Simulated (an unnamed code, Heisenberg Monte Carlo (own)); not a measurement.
**Two sublattices by hand: the ordering temperature of FeO**

Given the couplings of FeO, at what temperature do the two kinds of site order in mean field, and which carries the larger order?

Main program and level: unnamed code; LDA with U = 5.85 eV on Fe d; plane-wave spin-polarised DFT, collinear, default PAW files, exchange couplings from one run's states.

In doubt: couplings from runs with rigid moments are approximate, which bears on exchange couplings and what follows from them.

## (1) Set-up

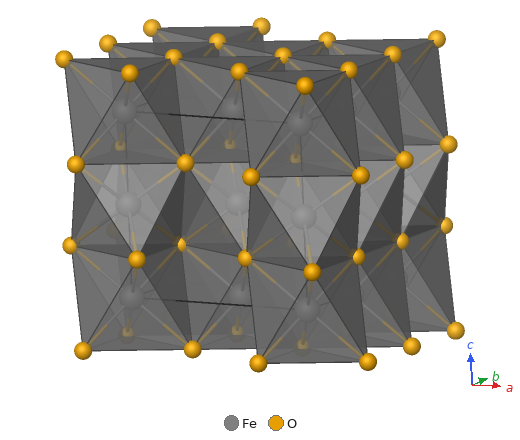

The cell as given, slightly off an axis (iron grey, oxygen orange). 1×2×1 cells are drawn. This picture shows the conventional cell, with its axes. Some periodic images of atoms are drawn too.

As a file:

```cif
data_structure
_symmetry_space_group_name_H-M 'C2/m'
_symmetry_Int_Tables_number 12
_cell_length_a 5.3647
_cell_length_b 3.0489
_cell_length_c 5.2747
_cell_angle_alpha 90.000
_cell_angle_beta 92.546
_cell_angle_gamma 90.000
_cell_volume 86.19
loop_
_atom_site_label
_atom_site_type_symbol
_atom_site_symmetry_multiplicity
_atom_site_Wyckoff_symbol
_atom_site_fract_x
_atom_site_fract_y
_atom_site_fract_z
_atom_site_occupancy
Fe1 Fe 2 a 0.00000 0.00000 0.00000 1
Fe2 Fe 2 c 0.00000 0.00000 0.50000 1
O1 O 4 i 0.66453 0.00000 0.25570 1
```

## (2) The couplings

Contents of input.yaml:

```yaml
crystal:
  lattice:
    - [2.682362, -1.52443, 0.0]
    - [2.682362, 1.52443, 0.0]
    - [-0.234311, 0.0, 5.269449]
  atoms:
    - { symbol: Fe, position: [0.0, 0.0, 0.0], spin: 3.5 }
    - { symbol: Fe, position: [0.0, 0.0, 0.5], spin: -3.4 }
    - { symbol: O, position: [0.664533, 0.664533, 0.255701] }
    - { symbol: O, position: [0.335467, 0.335467, 0.744299] }
magnetization:
  spin_polarized: true
kpoints:
  mp_grid: { grid: [8, 8, 4] }
  band_path:
    path:
      - [0.0, 0.0, 0.0]
      - [-0.3309055015, 0.3309055015, 0.0]
      - [-0.6690944985, -0.3309055015, 0.0]
      - [-0.5, -0.5, 0.0]
      - [0.0, 0.0, 0.0]
      - [-0.5, -0.5, 0.5]
      - [-0.672749856, -0.327250144, 0.5]
    npoints: 11
hamiltonian:
  xc: lda
  hubbard:
    sites:
      - { species: Fe, l: d, u_eff: 5.85, starting_ns: occupation_matrices }
scf:
  occupations: { method: fermi_dirac, width: 0.05 }
  lower_state_search: "off"
output:
  write_bands: true
  eigenstates:
    nscf_kmesh: { grid: [8, 8, 4] }
    top_band: c44
    exchange_couplings: { magnetic: [{ species: Fe }] }
checkpoint:
  read: ground.run
```

On the command line:

```
$ dft run input.yaml --threads 2 --pin off --max-ram 5120MiB --backend cpu --events-out ev --progress --plain --runs-dir out
```

Numbers of over 12 decimals in the logs are rounded to 6 here.

The program printed:

```text
[...]
k-point 1 ↑: bands = [... 18 lower, 9.4449, 10.3208, 10.6427, 10.6602, 13.9008, 15.0974, 15.2480, 15.9470, ... 5 higher]
  k-point 2 ↑: bands = [... 18 lower, 9.2117, 10.1870, 10.7197, 10.9231, 14.9617, 15.1922, 15.3688, 15.8471, ... 5 higher]
  k-point 77 ↓: bands = [... 18 lower, 8.6820, 10.4585, 10.6424, 10.8645, 14.1982, 15.6843, 15.8908, 16.1295, ... 5 higher]
Occupation matrices written to <dir>
[key lines of the parts left out:]
SCF converged after 11 iterations
Magnetization: 0.0000 μB (22.0000 up, 22.0000 down)
Free energy (F): -9944.607038 eV
Fermi energy:    12.035012 eV
```

It took 3.6 min on 2 threads of Arm Neoverse V2, shared host; peak memory 0.89 GiB; 7.1 min of CPU time.

This run about the antiferromagnetic state, at constrained moments, gave the couplings below, with E = −Σ J_ij e_i·e_j over ordered pairs of unit vectors. The magnetic atoms fall into two kinds: Fe(A) (Fe1) and Fe(B) (Fe2). For one atom of each kind the table lists the shells whose term z × |J| reaches 1 % of the larger total from either end (a cut chosen so that the result stays within 4 % of the full sum); s is +1 for parallel and −1 for opposed moments in this state.

| from | to | distance (Å) | z | s | J (meV) | z s J (meV) |
| --- | --- | --- | --- | --- | --- | --- |
| Fe(A) | Fe(A) | 3.05 | 2 | +1 | -0.912 | -1.82 |
| Fe(A) | Fe(A) | 3.09 | 4 | +1 | 1.17 | 4.68 |
| Fe(A) | Fe(A) | 5.27 | 2 | +1 | -0.129 | -0.258 |
| Fe(A) | Fe(A) | 6.01 | 4 | +1 | -0.0548 | -0.219 |
| Fe(A) | Fe(A) | 6.10 | 2 | +1 | -0.118 | -0.236 |
| Fe(A) | Fe(A) | 6.17 | 4 | +1 | -0.0577 | -0.231 |
| Fe(A) | Fe(A) | 7.39 | 4 | +1 | -0.0731 | -0.292 |
| Fe(A) | Fe(B) | 2.64 | 2 | -1 | 3.71 | -7.42 |
| Fe(A) | Fe(B) | 3.98 | 4 | -1 | -2.36 | 9.44 |
| Fe(A) | Fe(B) | 4.03 | 4 | -1 | -1.86 | 7.44 |
| Fe(A) | Fe(B) | 4.14 | 4 | -1 | -1.96 | 7.84 |
| Fe(B) | Fe(A) | 2.64 | 2 | -1 | 3.71 | -7.42 |
| Fe(B) | Fe(A) | 3.98 | 4 | -1 | -2.36 | 9.44 |
| Fe(B) | Fe(A) | 4.03 | 4 | -1 | -1.86 | 7.44 |
| Fe(B) | Fe(A) | 4.14 | 4 | -1 | -1.96 | 7.84 |
| Fe(B) | Fe(B) | 3.05 | 2 | +1 | 1.51 | 3.02 |
| Fe(B) | Fe(B) | 3.09 | 4 | +1 | 0.617 | 2.47 |
| Fe(B) | Fe(B) | 6.01 | 4 | +1 | -0.0611 | -0.244 |
| Fe(B) | Fe(B) | 6.17 | 4 | +1 | -0.15 | -0.6 |
| Fe(B) | Fe(B) | 7.56 | 4 | +1 | -0.068 | -0.272 |

## (3) The molecular fields

Let m_A and m_B be the thermal means along each atom's own direction. Each pair counts twice, so an atom of kind a feels h_a = 2 Σ_b M_ab m_b, with M_ab the sum of z s J from a to the atoms of kind b. For classical unit spins m_a ≈ h_a/(3 k_BT) near the transition, so order sets in where k_BT = (2/3) λ, with λ the largest eigenvalue of M.

| M (meV) | to Fe(A) | to Fe(B) |
| --- | --- | --- |
| from Fe(A) | 1.620 | 17.3 |
| from Fe(B) | 17.3 | 4.372 |

λ = (M_AA + M_BB)/2 + √[((M_AA − M_BB)/2)² + M_AB M_BA] = 2.996 + √[(-1.376)² + 299.3] = 20.4 meV, so T = 2 × 20.35 / (3 × 0.08617) = 157 K. The program, with all shells, gives 156 K.

## (4) What came out

* largest eigenvalue of M: 20.4 meV
* mean-field temperature by hand: 157 K
* mean-field temperature of the program: 156 K

In words: The 2 × 2 matrix gives a mean-field temperature of 157 K, 0.90 % from the program's value. The eigenvector has m_B/m_A = 1.1: just below the transition both kinds order alike. With fluctuations the other estimates are 110 K by Tyablikov, 106 K by Monte Carlo (own code), smoothed heat-capacity peak and 117 K by its susceptibility peak.

Caveats: On simple test lattices, Monte Carlo cells of this size put the heat-capacity peak about 5 % under the transition. In sibling runs with other settings (the kind of rotation and strain; 1 of 7 at rigid moments) the mean-field temperature, where this order stays the lowest by its couplings, runs from 131 to 196 K. This exercise is set only for crystals whose listed pairs give the program's mean-field value within 4 %, so that agreement is no test of the method. Temperatures are for classical spins of fixed length. Moments collapsed or turned in other starts, so a Heisenberg model is a rough guide here. The cell is a computed entry of a database, at its computed volume; whether it is the phase that this substance takes at low temperature was not checked, so the results belong to this structure alone. The program's own search for lower states was off in the run that this rests on.

[Logs and program files are shortened in this print: banners, set-up blocks, solver, clock and traceback lines can be left out without a mark of their own.]

[Logs are printed without paths, hosts, clocks, repeated set-up lines and the standing remarks that a program may print on its own settings, such as how far it seeks lower states.]

[Hosts, paths, dates, database ids (printed as entryN), source tags and the programs' standing remarks are cut or masked in the printed files.]

[Where a cell is said to come from a database of computed structures, the database is the Materials Project.]
